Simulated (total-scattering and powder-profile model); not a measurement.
# MnO₂ on a powder diffractometer, simulated

Pyrolusite (MnO₂), tetragonal, space group P4₂/mnm (No. 136); a = 4.398 Å and c = 2.873 Å. The scan is simulated, not measured: kinematic lines for Cu Kα₁ and Kα₂ radiation, an instrument's peak width, crystallites of 25 nm, a background and counting noise; each point is the mean of seven steps.

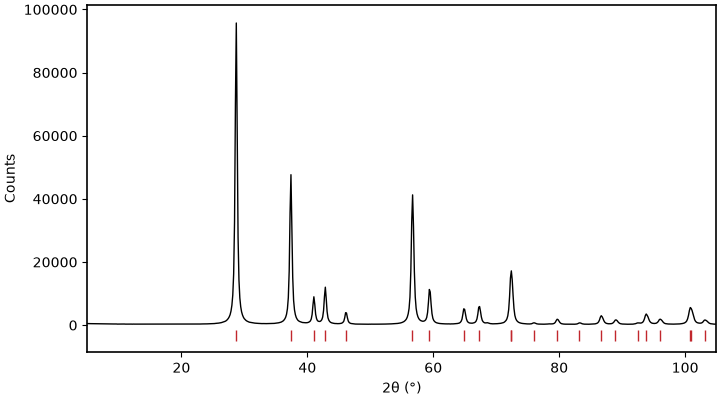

The ticks mark the lines that reach 0.4 % of the strongest. Of the 15 that reach 3 % of the strongest, 13 form maxima of their own and two merge with neighbours. The highest peak, at 28.70°, is (110) with d = 3.110 Å. Kα₂ sets a second peak of half the height beside each line, 0.21° higher for (112) at 72.4°, where a line is 0.43° wide, so that the two merge.
